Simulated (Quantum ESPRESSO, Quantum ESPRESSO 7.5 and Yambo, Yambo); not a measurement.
# A GW chain in Yambo: MoS2 (2H monolayer)

How does a plane-wave GW calculation on MoS2 (2H monolayer) run from the first input to the gap?

Main program and level: Quantum ESPRESSO 7.5 and Yambo 5.3.0; PBE and many-body steps on it, plane waves.

**The experiments to reproduce.**

- Gap 1.869 eV: optical (excitonic) direct gap at K, PL peak energy, monolayer; micro-photoluminescence, 532 nm excitation; 4.2 K; monolayer (mechanically exfoliated from natural MoS2 onto SiO2/Si) on SiO2/Si (“Temperature induced crossing in the optical bandgap of mono and bilayer MoS2 on SiO2”, 2018, pmc:5876333).

- Gap 2.5 eV: fundamental (single-particle) direct gap, lower bound from photocurrent onset; photocurrent spectroscopy; 77 K; monolayer (suspended monolayer device) (“Probing excitonic states in suspended two-dimensional semiconductors by photocurrent spectroscopy”, 2014, pmc:4198869).

- Gap 2.4 eV: quasiparticle gap of monolayer from STS; scanning tunnelling spectroscopy; monolayer (CVD-grown on highly oriented pyrolytic graphite, n-type, UHV) on HOPG (“Nanoscale redox mapping at the MoS2-liquid interface”, 2021, pmc:7910562).

- Gap 1.85 eV: optical gap, direct exciton emission at K from PL; photoluminescence, 532 nm; 300 K; monolayer (“Observation of interlayer phonon modes in van der Waals heterostructures”, 2014, arxiv:1410.4224).

- Gap 2.35 eV: quasiparticle gap from STS; scanning tunneling spectroscopy; monolayer (exfoliated monolayer on few-layer hBN, back gate 50 V) on hBN (“Impact of intrinsic and extrinsic imperfections on the electronic and optical properties of MoS2”, 2019, arxiv:1905.01242).

This is a selection; 32 further reports are not listed.

### Step 1. The structure

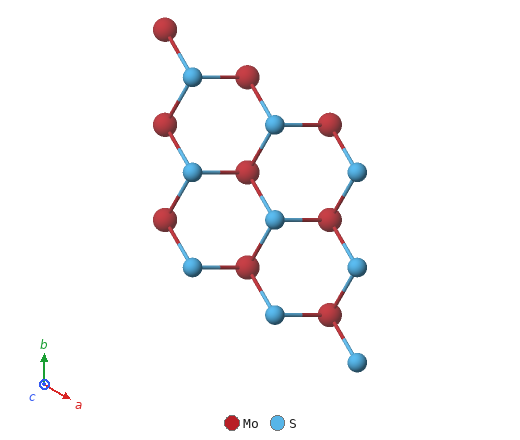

Start, viewed from above; molybdenum red, sulfur blue. 3×3×1 cells are drawn.

The cell holds 3 atoms: 1 Mo and 2 S. Cell: a = 3.185 Å, b = 3.185 Å, c = 16.000 Å, α = 90.0°, β = 90.0°, γ = 120.0°. Vacuum lies along c.

The structure was relaxed with PBE. The runs that relaxed it are not among those shown.

### Step 2. Ground state

This step: Quantum ESPRESSO 7.5; DFT, PBE, plane waves, norm-conserving pseudopotentials.

The ground-state density comes first.

pw.in reads:

```
&control
  calculation = 'scf'
  prefix = 'x'
  outdir = 'o'
  pseudo_dir = 'pseudo'
/
&system
  ibrav = 0
  nat = 3
  ntyp = 2
  ecutwfc = 72.0
  nbnd = 18
  force_symmorphic = .true.
/
&electrons
  conv_thr = 1e-10
  electron_maxstep = 80
  mixing_beta = 0.5
/
ATOMIC_SPECIES
  Mo 95.95 Mo.upf
  S 32.06 S.upf
CELL_PARAMETERS angstrom
  3.1851871491 0.0000000002 0.0000000000
  -1.5925935747 2.7584529868 0.0000000000
  0.0000000000 0.0000000000 16.0000000000
ATOMIC_POSITIONS crystal
  Mo 0.3333333333 0.6666666667 0.5000000000
  S 0.6666666667 0.3333333333 0.5976878827
  S 0.6666666667 0.3333333333 0.4023121173
K_POINTS automatic
  12 12 1 0 0 0
```

On the command line:

```sh
$ OMP_NUM_THREADS=1 mpirun -n 8 pw.x -nk 8 -in pw.in > pw.out
```

Output:

```text
Program PWSCF v.7.5 starts

     This program is part of the open-source Quantum ESPRESSO suite
     for quantum simulation of materials; please cite
         "P. Giannozzi et al., J. Phys.:Condens. Matter 21 395502 (2009);
         "P. Giannozzi et al., J. Phys.:Condens. Matter 29 465901 (2017);
         "P. Giannozzi et al., J. Chem. Phys. 152 154105 (2020);
     in publications or presentations arising from this work. More details at
     Message from routine setup:
     using ibrav=0 with symmetry is DISCOURAGED, use correct ibrav instead

     G-vector sticks info

     bravais-lattice index     =            0
     lattice parameter (alat)  =       6.0191  a.u.
     unit-cell volume          =     948.6743 (a.u.)^3
     number of atoms/cell      =            3
     number of atomic types    =            2
     number of electrons       =        26.00
     number of Kohn-Sham states=           18
     kinetic-energy cutoff     =      72.0000  Ry
     charge density cutoff     =     288.0000  Ry
     scf convergence threshold =      1.0E-10
     mixing beta               =       0.5000
     number of iterations used =            8  plain     mixing
     Exchange-correlation= PBE
                           (   1   4   3   4   0   0   0)

     celldm(1)=   6.019131  celldm(2)=   0.000000  celldm(3)=   0.000000
     celldm(4)=   0.000000  celldm(5)=   0.000000  celldm(6)=   0.000000

     crystal axes: (cart. coord. in units of alat)
               a(1) = (   1.000000   0.000000   0.000000 )
               a(2) = (  -0.500000   0.866025   0.000000 )
               a(3) = (   0.000000   0.000000   5.023253 )

     reciprocal axes: (cart. coord. in units 2 pi/alat)
               b(1) = (  1.000000  0.577350 -0.000000 )
               b(2) = ( -0.000000  1.154701  0.000000 )
               b(3) = (  0.000000 -0.000000  0.199074 )
     Pseudo is Norm-conserving + core correction, Zval = 14.0
     Generated using ONCVPSP code by D. R. Hamann
     Using radial grid of 1640 points,  6 beta functions with:
     Pseudo is Norm-conserving + core correction, Zval =  6.0
     Generated using ONCVPSP code by D. R. Hamann
     Using radial grid of 1146 points,  6 beta functions with:
     Mo               14.00    95.95000     Mo( 1.00)
     S                 6.00    32.06000     S ( 1.00)

     12 Sym. Ops. (no inversion) found

   Cartesian axes

     site n.     atom                  positions (alat units)
         1        Mo     tau(   1) = (  -0.0000000   0.5773503   2.5116264  )
         2        S      tau(   2) = (   0.5000000   0.2886751   3.0023373  )
         3        S      tau(   3) = (   0.5000000   0.2886751   2.0209154  )

     number of k points=    19
                       cart. coord. in units 2pi/alat
        k(    1) = (   0.0000000   0.0000000   0.0000000), wk =   0.0138889
        k(    2) = (  -0.0000000   0.0962250   0.0000000), wk =   0.0833333
        k(    3) = (  -0.0000000   0.1924501   0.0000000), wk =   0.0833333
        k(    4) = (  -0.0000000   0.2886751   0.0000000), wk =   0.0833333
        k(    5) = (  -0.0000000   0.3849002   0.0000000), wk =   0.0833333
        k(    6) = (  -0.0000000   0.4811252   0.0000000), wk =   0.0833333
        k(    7) = (   0.0000000  -0.5773503   0.0000000), wk =   0.0416667
        k(    8) = (   0.0833333   0.1443376   0.0000000), wk =   0.0833333
        k(    9) = (   0.0833333   0.2405626   0.0000000), wk =   0.1666667
        k(   10) = (   0.0833333   0.3367877   0.0000000), wk =   0.1666667
     [... 7 further rows ...]
        k(   18) = (   0.2500000   0.5292377   0.0000000), wk =   0.1666667
        k(   19) = (   0.3333333   0.5773503   0.0000000), wk =   0.0277778

     Dense  grid:    78259 G-vectors     FFT dimensions: (  36,  36, 180)

     Initial potential from superposition of free atoms

     starting charge      25.9985, renormalised to      26.0000
     Starting wfcs are   18 randomized atomic wfcs

     per-process dynamical memory:    64.1 Mb

     Self-consistent Calculation

     iteration #  1     ecut=    72.00 Ry     beta= 0.50

     total energy              =    -184.69587109 Ry
     estimated scf accuracy    <       0.45780964 Ry

     iteration #  2     ecut=    72.00 Ry     beta= 0.50

     total energy              =    -184.63427781 Ry
     estimated scf accuracy    <       1.82619956 Ry

     iteration #  3     ecut=    72.00 Ry     beta= 0.50

     total energy              =    -184.89602974 Ry
     estimated scf accuracy    <       0.02980201 Ry

     iteration #  4     ecut=    72.00 Ry     beta= 0.50

     total energy              =    -184.89933184 Ry
     estimated scf accuracy    <       0.00150218 Ry

     iteration #  5     ecut=    72.00 Ry     beta= 0.50

     total energy              =    -184.89966110 Ry
     estimated scf accuracy    <       0.00010753 Ry

     iteration #  6     ecut=    72.00 Ry     beta= 0.50

     total energy              =    -184.89967228 Ry
     estimated scf accuracy    <       0.00000459 Ry

     iteration #  7     ecut=    72.00 Ry     beta= 0.50

     total energy              =    -184.89967387 Ry
     estimated scf accuracy    <       0.00000285 Ry

     iteration #  8     ecut=    72.00 Ry     beta= 0.50

     total energy              =    -184.89967438 Ry
     estimated scf accuracy    <       0.00000019 Ry

     iteration #  9     ecut=    72.00 Ry     beta= 0.50

     total energy              =    -184.89967440 Ry
     estimated scf accuracy    <       0.00000006 Ry

     iteration # 10     ecut=    72.00 Ry     beta= 0.50

     total energy              =    -184.89967440 Ry
     estimated scf accuracy    <          4.3E-09 Ry

     iteration # 11     ecut=    72.00 Ry     beta= 0.50

     total energy              =    -184.89967440 Ry
     estimated scf accuracy    <          6.3E-10 Ry

     iteration # 12     ecut=    72.00 Ry     beta= 0.50

     End of self-consistent calculation

          k = 0.0000 0.0000 0.0000 (  9735 PWs)   bands (ev):

   -60.6249 -34.7609 -34.5546 -34.5546 -13.8097 -12.5096  -5.3276  -2.3418
    -2.3418  -1.4985  -1.2395  -1.2395   0.2653   3.0177   3.0177   3.2627
     3.2627   5.6114

          k =-0.0000 0.0962 0.0000 (  9746 PWs)   bands (ev):

   -60.6225 -34.7560 -34.5799 -34.5604 -13.7079 -12.4677  -5.2111  -2.5693
    -2.2353  -1.9914  -1.4018  -0.9034   0.2130   2.8848   2.9881   3.1479
     3.1959   5.7914

          k =-0.0000 0.1925 0.0000 (  9742 PWs)   bands (ev):

   -60.6157 -34.7426 -34.6484 -34.5761 -13.4186 -12.3487  -4.9179  -3.0920
    -2.6360  -1.9382  -1.7845  -0.8120  -0.0215   2.5605   2.8317   2.8806
     3.6046   6.2089

          k =-0.0000 0.2887 0.0000 (  9784 PWs)   bands (ev):

     [... further k-points ...]

     highest occupied, lowest unoccupied level (ev):     0.2653    1.9227

!    total energy              =    -184.89967440 Ry
     estimated scf accuracy    <          1.5E-11 Ry

     The total energy is the sum of the following terms:
     one-electron contribution =    -790.89231626 Ry
     hartree contribution      =     396.98429340 Ry
     xc contribution           =     -33.33664107 Ry
     ewald contribution        =     242.34498952 Ry

     convergence has been achieved in  12 iterations

     XML data file, charge density, pseudopotentials, collected wavefunctions

=------------------------------------------------------------------------------=
   JOB DONE.
=------------------------------------------------------------------------------=
```

Elapsed: 13 s, on 8 MPI ranks of AMD EPYC 7R43, shared host; peak memory 0.99 GiB; 98 s of CPU time.

Numbers from this step:

- total energy: -2515.6882 eV
- gap: 1.657 eV
- k of the valence top: 0, 0, 0
- k of the conduction bottom: 0.3333, 0.3333, 0
- least direct gap: 1.676 eV

The gap is indirect, with the least direct gap 0.018 eV higher.

### Step 3. Bands along the symmetry lines

The cheap functional maps the bands first; the places of the edges decide which points the dearer methods must see.

pw.in reads:

```
&control
  calculation = 'bands'
  prefix = 'x'
  outdir = 'o'
  pseudo_dir = 'pseudo'
/
&system
  ibrav = 0
  nat = 3
  ntyp = 2
  ecutwfc = 72.0
  nbnd = 19
  force_symmorphic = .true.
/
&electrons
  conv_thr = 1e-9
  electron_maxstep = 80
  diago_full_acc = .true.
  diago_thr_init = 5e-6
/
ATOMIC_SPECIES
  Mo 95.95 Mo.upf
  S 32.06 S.upf
CELL_PARAMETERS angstrom
  3.1851871491 0.0000000002 0.0000000000
  -1.5925935747 2.7584529868 0.0000000000
  0.0000000000 0.0000000000 16.0000000000
ATOMIC_POSITIONS crystal
  Mo 0.3333333333 0.6666666667 0.5000000000
  S 0.6666666667 0.3333333333 0.5976878827
  S 0.6666666667 0.3333333333 0.4023121173
K_POINTS crystal
  25
  0.00000000 0.00000000 0.00000000 1
  0.06250000 0.00000000 0.00000000 1
  0.12500000 0.00000000 0.00000000 1
  0.18750000 0.00000000 0.00000000 1
  0.25000000 0.00000000 0.00000000 1
  0.31250000 0.00000000 0.00000000 1
  0.37500000 0.00000000 0.00000000 1
  0.43750000 0.00000000 0.00000000 1
  0.50000000 0.00000000 0.00000000 1
  0.47916667 0.04166667 0.00000000 1
  0.45833333 0.08333333 0.00000000 1
  0.43750000 0.12500000 0.00000000 1
  0.41666666 0.16666666 0.00000000 1
  0.39583333 0.20833333 0.00000000 1
  0.37500000 0.25000000 0.00000000 1
  0.35416666 0.29166666 0.00000000 1
  0.33333333 0.33333333 0.00000000 1
  0.29166666 0.29166666 0.00000000 1
  0.25000000 0.25000000 0.00000000 1
  0.20833333 0.20833333 0.00000000 1
  0.16666666 0.16666666 0.00000000 1
  0.12500000 0.12500000 0.00000000 1
  0.08333333 0.08333333 0.00000000 1
  0.04166667 0.04166667 0.00000000 1
  0.00000000 0.00000000 0.00000000 1
```

Output:

```text
[banner, memory and clock lines left out]
Program PWSCF v.7.5 starts

     Atomic positions and unit cell read from directory:
     o/x.save/

     Message from routine setup:
     using ibrav=0 with symmetry is DISCOURAGED, use correct ibrav instead

     G-vector sticks info

     bravais-lattice index     =            0
     lattice parameter (alat)  =       6.0191  a.u.
     unit-cell volume          =     948.6743 (a.u.)^3
     number of atoms/cell      =            3
     number of atomic types    =            2
     number of electrons       =        26.00
     number of Kohn-Sham states=           19
     kinetic-energy cutoff     =      72.0000  Ry
     charge density cutoff     =     288.0000  Ry
     Exchange-correlation= PBE
                           (   1   4   3   4   0   0   0)

     celldm(1)=   6.019131  celldm(2)=   0.000000  celldm(3)=   0.000000
     celldm(4)=   0.000000  celldm(5)=   0.000000  celldm(6)=   0.000000

     crystal axes: (cart. coord. in units of alat)
               a(1) = (   1.000000   0.000000   0.000000 )
               a(2) = (  -0.500000   0.866025   0.000000 )
               a(3) = (   0.000000   0.000000   5.023253 )

     reciprocal axes: (cart. coord. in units 2 pi/alat)
               b(1) = (  1.000000  0.577350 -0.000000 )
               b(2) = ( -0.000000  1.154701  0.000000 )
               b(3) = (  0.000000 -0.000000  0.199074 )
     Pseudo is Norm-conserving + core correction, Zval = 14.0
     Generated using ONCVPSP code by D. R. Hamann
     Using radial grid of 1640 points,  6 beta functions with:
     Pseudo is Norm-conserving + core correction, Zval =  6.0
     Generated using ONCVPSP code by D. R. Hamann
     Using radial grid of 1146 points,  6 beta functions with:
     Mo               14.00    95.95000     Mo( 1.00)
     S                 6.00    32.06000     S ( 1.00)

     12 Sym. Ops. (no inversion) found

   Cartesian axes

     site n.     atom                  positions (alat units)
         1        Mo     tau(   1) = (  -0.0000000   0.5773503   2.5116264  )
         2        S      tau(   2) = (   0.5000000   0.2886751   3.0023373  )
         3        S      tau(   3) = (   0.5000000   0.2886751   2.0209154  )

     number of k points=    25
                       cart. coord. in units 2pi/alat
        k(    1) = (   0.0000000   0.0000000   0.0000000), wk =   0.0800000
        k(    2) = (   0.0625000   0.0360844   0.0000000), wk =   0.0800000
        k(    3) = (   0.1250000   0.0721688   0.0000000), wk =   0.0800000
[...]
[... 13 further rows ...]
        k(   24) = (   0.0416667   0.0721688   0.0000000), wk =   0.0800000
        k(   25) = (   0.0000000   0.0000000   0.0000000), wk =   0.0800000

     Dense  grid:    78259 G-vectors     FFT dimensions: (  36,  36, 180)

     The potential is recalculated from file :
     o/x.save/charge-density

     Starting wfcs are   18 randomized atomic wfcs +    1 random wfcs

     Band Structure Calculation

     End of band structure calculation

          k = 0.0000 0.0000 0.0000 (  9735 PWs)   bands (ev):

   -60.6250 -34.7610 -34.5547 -34.5547 -13.8097 -12.5097  -5.3277  -2.3418
    -2.3418  -1.4985  -1.2395  -1.2395   0.2653   3.0177   3.0177   3.2627
     3.2627   5.6114   6.0381

          k = 0.0625 0.0361 0.0000 (  9744 PWs)   bands (ev):

   -60.6236 -34.7582 -34.5691 -34.5580 -13.7522 -12.4859  -5.2611  -2.4737
[...]
3.1963   5.7183   6.1137

          k = 0.1250 0.0722 0.0000 (  9746 PWs)   bands (ev):

[...]
3.3858   5.9766   6.3355

[...]
k = 0.0417 0.0722 0.0000 (  9735 PWs)   bands (ev):

[...]
3.1734   5.7506   6.1387

          k = 0.0000 0.0000 0.0000 (  9735 PWs)   bands (ev):

   -60.6250 -34.7610 -34.5547 -34.5547 -13.8097 -12.5097  -5.3277  -2.3418
    -2.3418  -1.4985  -1.2395  -1.2395   0.2653   3.0177   3.0177   3.2627
     3.2627   5.6114   6.0381

     XML data file, pseudopotentials, collected wavefunctions
```

Run time: 6.8 s. Hardware: 8 MPI ranks; peak memory 0.77 GiB; 50 s of CPU time.

Numbers from this step:

| Quantity | Value |
| --- | --- |
| gap | 1.657 eV |
| k of the valence top | 0, 0, 0 |
| k of the conduction bottom | 0.3333, 0.3333, 0 |
| least direct gap | 1.676 eV |

The gap is 1.657 eV, as in the run before at this level.

The electronic bands at the labelled points (eV, zero at the top of the highest filled band):

```tsv
point	band 10	band 11	band 12	band 13	band 14	band 15	band 16	band 17
Γ	-1.76	-1.50	-1.50	0.00	2.75	2.75	3.00	3.00
M	-3.16	-1.86	-0.98	-0.63	2.23	2.74	3.86	4.29
K	-3.55	-2.86	-2.15	-0.02	1.66	3.06	3.53	4.84
Γ	-1.76	-1.50	-1.50	0.00	2.75	2.75	3.00	3.00
```

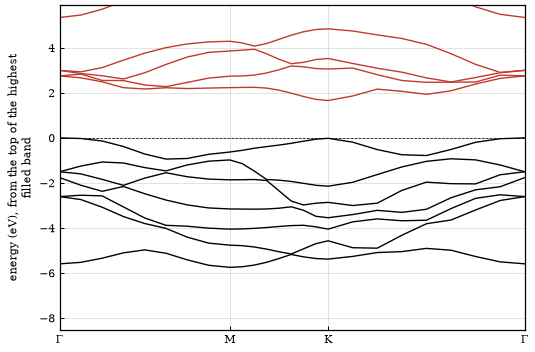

Electronic bands along the path; lines of filled and empty bands in two colours.

(Continued in part 2 of 3.)

[Paths, hosts, dates, memory and timing lines, banners, echoed tables and standing remarks are left out of the program output.]

[Logs are printed without paths, hosts, clocks, repeated set-up lines and the standing remarks that a program may print on its own settings, such as how far it seeks lower states.]

[Runs of the session that timed out or met a known fault of the program may be left out.]

[Hosts, paths, dates, database ids (printed as entryN), source tags and the programs' standing remarks are cut or masked in the printed files.]
